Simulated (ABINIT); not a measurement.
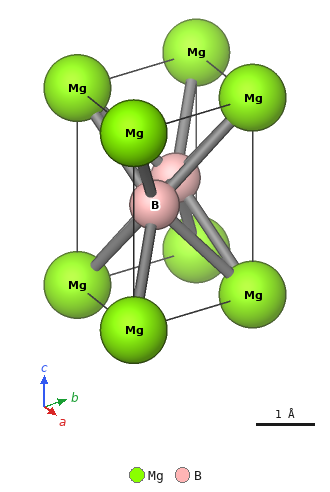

Fig. 1: The structure as given in the input (ball-and-stick view of the cell of the calculation, seen slightly off an axis). Near neighbours in the crystal (not all of them lie inside the picture): Mg has 12 B at 2.51 Å; B has 3 B at 1.78 Å and 6 Mg at 2.51 Å.

## Geometry relaxation, with input and output: MgB2 (part 1 of 3)

The run: geometry relaxation of MgB2 (P6/mmm, 3 atoms in the cell). Method and program: Kohn-Sham DFT of a periodic cell, BP86 with D3, JTH PAW PBE v2.0, no spin polarisation (ABINIT 10.8.3).

The structure derives from an entry of the Crystallography Open Database.

The program's output
```
.Version 10.8.3 of ABINIT
 Symmetries : space group P6/m m m (#191); Bravais hP (primitive hexag.)
================================================================================
 Values of the parameters that define the memory need of the present run
     intxc =       0    ionmov =       2      iscf =      17    lmnmax =       8
     lnmax =       4     mgfft =      30  mpssoang =       2    mqgrid =    3001
     natom =       3  nloc_mem =       2    nspden =       1   nspinor =       1
    nsppol =       1      nsym =      24    n1xccc =       1    ntypat =       2
    occopt =       3   xclevel =       2
       mpw =         992          nfft =       21870          nkpt =          70
 PAW method is used; the additional fine FFT grid is defined by:
   mgfftf=        40    nfftf =     51840
================================================================================
================================================================================

--------------------------------------------------------------------------------
------------- Echo of variables that govern the present computation ------------
--------------------------------------------------------------------------------
 -outvars: echo values of preprocessed input variables --------
            acell      1.8897261259E+00  1.8897261259E+00  1.8897261259E+00 Bohr
              amu      2.43050000E+01  1.08110000E+01
          chkprim           0
      chksymtnons           0
          dilatmx      1.08000000E+00
             ecut      1.90000000E+01 Hartree
           ecutsm      5.00000000E-01 Hartree
           ionmov           2
                       outvar_i_n : Printing only first  50 k-points.
              ixc     -106132
                       outvar_i_n : Printing only first  50 k-points.
         kptrlatt       10    0    0      0   10    0      0    0    8
          kptrlen      5.32600411E+01
            natom           3
            nband          12
            ngfft          27      27      30
          ngfftdg          36      36      40
             nkpt          70
            nstep         100
             nsym          24
            ntime          60
           ntypat           2
                       prtocc : prtvol=0, do not print more k-points.
           occopt           3
          optcell           1
        pawecutdg      3.80000000E+01 Hartree
          pawovlp     -1.0000000000E+00
         pawxcdev           0
           prtden           0
        prtebands           0
           prteig           0
            prtwf           0
            rprim      3.0850000000E+00  0.0000000000E+00  0.0000000000E+00
                      -1.5425000000E+00  2.6716883707E+00  0.0000000000E+00
                       0.0000000000E+00  0.0000000000E+00  3.5230000000E+00
          spgroup         191
        strtarget     -6.79786200E-04 -6.79786200E-04 -6.79786200E-04
                       0.00000000E+00  0.00000000E+00  0.00000000E+00
           tolmxf      2.00000000E-04
           tolsym      1.00000000E-06
           tolvrs      1.00000000E-09
           tsmear      1.83746611E-03 Hartree
            typat      1  2  2
           useylm           1
           vdw_xc           6
                       outvars : Printing only first  50 k-points.
           xangst      0.0000000000E+00  0.0000000000E+00  0.0000000000E+00
                       1.5425000000E+00  8.9056279023E-01  1.7615000000E+00
                      -1.8916888718E-16  1.7811255805E+00  1.7615000000E+00
            xcart      0.0000000000E+00  0.0000000000E+00  0.0000000000E+00
                       2.9149025492E+00  1.6829197715E+00  3.3287525708E+00
                      -3.5747738831E-16  3.3658395429E+00  3.3287525708E+00
             xred      0.0000000000E+00  0.0000000000E+00  0.0000000000E+00
                       6.6666666667E-01  3.3333333333E-01  5.0000000000E-01
                       3.3333333333E-01  6.6666666667E-01  5.0000000000E-01
            znucl       12.00000    5.00000

================================================================================

 chkinp: Checking input parameters for consistency.

================================================================================
== DATASET  1 ==================================================================

--- !DatasetInfo
iteration_state: {dtset: 1, }
dimensions: {natom: 3, nkpt: 70, mband: 12, nsppol: 1, nspinor: 1, nspden: 1, mpw: 992, }
cutoff_energies: {ecut:  19.0, pawecutdg:  38.0, }
electrons: {nelect:   1.60000000E+01, charge:   0.00000000E+00, occopt:   3.00000000E+00, tsmear:   1.83746611E-03, }
meta: {optdriver: 0, ionmov: 2, optcell: 1, iscf: 17, paral_kgb: 0, }
...

 Real(R)+Recip(G) space primitive vectors, cartesian coordinates (Bohr,Bohr^-1):
 R(1)=  5.8298051  0.0000000  0.0000000  G(1)=  0.1715323  0.0990342  0.0000000
 R(2)= -2.9149025  5.0487593  0.0000000  G(2)=  0.0000000  0.1980685  0.0000000
 R(3)=  0.0000000  0.0000000  6.6575051  G(3)=  0.0000000  0.0000000  0.1502064
 Unit cell volume ucvol=  1.9595223E+02 bohr^3
 Angles (23,13,12)=  9.00000000E+01  9.00000000E+01  1.20000000E+02 degrees

 Coarse grid specifications (used for wave-functions):

 getcut: wavevector=  0.0000  0.0000  0.0000  ngfft=  27  27  30
         ecut(hartree)=     22.162   => boxcut(ratio)=   2.10660

 Fine grid specifications (used for densities):

 getcut: wavevector=  0.0000  0.0000  0.0000  ngfft=  36  36  40
         ecut(hartree)=     44.323   => boxcut(ratio)=   2.00478

--- Pseudopotential description ------------------------------------------------
- pspini: atom type   1  psp file is ./Mg.GGA_PBE-JTH.xml
 Pseudopotential format is: paw10
 basis_size (lnmax)=  4 (lmn_size=  8), orbitals=   0   0   1   1
 Spheres core radius: rc_sph= 1.90157919
 Shapefunction is SIN type: shapef(r)=[sin(pi*r/rshp)/(pi*r/rshp)]**2
 Radius for shape functions =  1.70710089
 Compensation charge density is not taken into account in XC energy/potential

- pspini: atom type   2  psp file is ./B.GGA_PBE-JTH.xml
 Pseudopotential format is: paw10
 basis_size (lnmax)=  4 (lmn_size=  8), orbitals=   0   0   1   1
 Spheres core radius: rc_sph= 1.70616958
 Shapefunction is SIN type: shapef(r)=[sin(pi*r/rshp)/(pi*r/rshp)]**2
 Radius for shape functions =  1.40269776
 Compensation charge density is not taken into account in XC energy/potential

   3.19844030E+02                                ecore*ucvol(ha*bohr**3)
--------------------------------------------------------------------------------

================================================================================

=== [ionmov= 2] Broyden-Fletcher-Goldfarb-Shanno method (forces)
================================================================================

--- Iteration: ( 1/60) Internal Cycle: (1/1)
--------------------------------------------------------------------------------

---SELF-CONSISTENT-FIELD CONVERGENCE--------------------------------------------

--- !BeginCycle
iteration_state: {dtset: 1, itime: 1, icycle: 1, }
solver: {iscf: 17, nstep: 100, nline: 4, wfoptalg: 10, }
tolerances: {tolvrs: 1.00E-09, }
...

     iter   Etot(hartree)      deltaE(h)  residm     nres2
 ETOT  1  -67.808427392248    -6.781E+01 9.834E+00 7.043E+00
 ETOT  2  -69.347309287129    -1.539E+00 3.018E-02 2.143E+00
 ETOT  3  -69.331120887670     1.619E-02 2.692E-02 2.206E-01
 ETOT  4  -69.330594117550     5.268E-04 1.754E-03 1.889E-02
 ETOT  5  -69.330651255875    -5.714E-05 9.371E-04 2.858E-03
 ETOT  6  -69.330636054586     1.520E-05 2.974E-04 4.068E-05
 ETOT  7  -69.330636426448    -3.719E-07 2.041E-04 1.442E-05
 ETOT  8  -69.330636418028     8.420E-09 1.572E-04 3.342E-07
 ETOT  9  -69.330636416506     1.522E-09 1.029E-04 2.423E-08
 ETOT 10  -69.330636416553    -4.705E-11 8.183E-05 9.666E-10

 At SCF step   10       nres2   =  9.67E-10 < tolvrs=  1.00E-09 =>converged.

 Cartesian components of stress tensor (hartree/bohr^3)
  sigma(1 1)=  2.47884596E-04  sigma(3 2)=  0.00000000E+00
  sigma(2 2)=  2.47884596E-04  sigma(3 1)=  0.00000000E+00
  sigma(3 3)=  2.16901279E-04  sigma(2 1)=  0.00000000E+00

--- !ResultsGS
iteration_state: {dtset: 1, itime: 1, icycle: 1, }
comment   : Summary of ground state results
lattice_vectors:
- [  5.8298051,   0.0000000,   0.0000000, ]
- [ -2.9149025,   5.0487593,   0.0000000, ]
- [  0.0000000,   0.0000000,   6.6575051, ]
lattice_lengths: [   5.82981,    5.82981,    6.65751, ]
lattice_angles: [ 90.000,  90.000, 120.000, ] # degrees, (23, 13, 12)
lattice_volume:   1.9595223E+02
convergence: {deltae: -4.705E-11, res2:  9.666E-10, residm:  8.183E-05, diffor: null, }
etotal    :  -6.93306364E+01
entropy   :   0.00000000E+00
fermie    :   2.58453724E-01
cartesian_stress_tensor: # hartree/bohr^3
- [  2.47884596E-04,   0.00000000E+00,   0.00000000E+00, ]
- [  0.00000000E+00,   2.47884596E-04,   0.00000000E+00, ]
- [  0.00000000E+00,   0.00000000E+00,   2.16901279E-04, ]
pressure_GPa:  -6.9892E+00
xred      :
- [  0.0000E+00,   0.0000E+00,   0.0000E+00, Mg]
- [  6.6667E-01,   3.3333E-01,   5.0000E-01,  B]
- [  3.3333E-01,   6.6667E-01,   5.0000E-01,  B]
cartesian_forces: # hartree/bohr
- [  2.30937842E-29,  -3.99996077E-29,  -0.00000000E+00, ]
- [ -6.92813527E-29,  -1.46665228E-28,  -0.00000000E+00, ]
- [  4.61875685E-29,   1.86664836E-28,  -0.00000000E+00, ]
force_length_stats: {min:   4.61875685E-29, max:   1.92294182E-28, mean:   1.33562387E-28, }
...

 Integrated electronic density in atomic spheres:
 ------------------------------------------------
 Atom  Sphere_radius  Integrated_density
    1        1.90158          8.26253759
    2        1.70617          1.82688842
    3        1.70617          1.82688842

---OUTPUT-----------------------------------------------------------------------

 Cartesian coordinates (xcart) [bohr]
  0.00000000000000E+00  0.00000000000000E+00  0.00000000000000E+00
  2.91490254921275E+00  1.68291977146526E+00  3.32875257078656E+00
 -3.57477388314931E-16  3.36583954293052E+00  3.32875257078656E+00
 Reduced coordinates (xred)
  0.00000000000000E+00  0.00000000000000E+00  0.00000000000000E+00
  6.66666666666667E-01  3.33333333333333E-01  5.00000000000000E-01
  3.33333333333333E-01  6.66666666666667E-01  5.00000000000000E-01
 Cartesian forces (fcart) [Ha/bohr]; max,rms= 1.86665E-28 8.52584E-29 (free atoms)
  2.30937842491647E-29 -3.99996076582128E-29 -0.00000000000000E+00
 -6.92813527474942E-29 -1.46665228080114E-28 -0.00000000000000E+00
  4.61875684983295E-29  1.86664835738326E-28 -0.00000000000000E+00
 Gradient of E wrt nuclear positions in reduced coordinates (gred)
 -1.34632261157719E-28  2.69264522315439E-28 -0.00000000000000E+00
  4.03896783473158E-28  5.38529044630877E-28  0.00000000000000E+00
 -2.69264522315439E-28 -8.07793566946316E-28 -0.00000000000000E+00
 Scale of Primitive Cell (acell) [bohr]
  1.88972612590778E+00  1.88972612590778E+00  1.88972612590778E+00
 Real space primitive translations (rprimd) [bohr]
  5.82980509842551E+00  0.00000000000000E+00  0.00000000000000E+00
 -2.91490254921275E+00  5.04875931439579E+00  0.00000000000000E+00
  0.00000000000000E+00  0.00000000000000E+00  6.65750514157312E+00
 Unitary Cell Volume (ucvol) [Bohr^3]=  1.95952231519703E+02
 Angles (23,13,12)= [degrees]
  9.00000000000000E+01  9.00000000000000E+01  1.19999999999768E+02
 Lengths [Bohr]
  5.82980509842551E+00  5.82980509846643E+00  6.65750514157312E+00
 Stress tensor in cartesian coordinates (strten) [Ha/bohr^3]
  2.47884596020266E-04  0.00000000000000E+00  0.00000000000000E+00
  0.00000000000000E+00  2.47884595859688E-04  0.00000000000000E+00
  0.00000000000000E+00  0.00000000000000E+00  2.16901279448484E-04
 Total energy (etotal) [Ha]= -6.93306364165527E+01

--- Iteration: ( 2/60) Internal Cycle: (1/1)
--------------------------------------------------------------------------------

---SELF-CONSISTENT-FIELD CONVERGENCE--------------------------------------------

--- !BeginCycle
iteration_state: {dtset: 1, itime: 2, icycle: 1, }
solver: {iscf: 17, nstep: 100, nline: 4, wfoptalg: 10, }
tolerances: {tolvrs: 1.00E-09, }
...

     iter   Etot(hartree)      deltaE(h)  residm     nres2
 ETOT  1  -69.345664821896    -6.935E+01 9.747E+00 9.518E+00
 ETOT  2  -69.334583205038     1.108E-02 4.407E-03 1.157E+00
 ETOT  3  -69.331793583205     2.790E-03 4.643E-04 1.948E-01
 ETOT  4  -69.331206998418     5.866E-04 5.559E-04 3.239E-03
 ETOT  5  -69.331209036480    -2.038E-06 9.151E-05 1.401E-04
 ETOT  6  -69.331209735407    -6.989E-07 7.104E-05 4.855E-06
 ETOT  7  -69.331209732518     2.889E-09 5.191E-05 2.309E-07
 ETOT  8  -69.331209733992    -1.473E-09 1.991E-05 2.738E-08
 ETOT  9  -69.331209734047    -5.551E-11 3.066E-05 4.124E-10

 At SCF step    9       nres2   =  4.12E-10 < tolvrs=  1.00E-09 =>converged.

 Cartesian components of stress tensor (hartree/bohr^3)
  sigma(1 1)= -2.40264708E-04  sigma(3 2)=  0.00000000E+00
  sigma(2 2)= -2.40264708E-04  sigma(3 1)=  0.00000000E+00
  sigma(3 3)= -1.00744531E-04  sigma(2 1)=  0.00000000E+00
```

Command: `abinit run.abi > log 2>&1`.
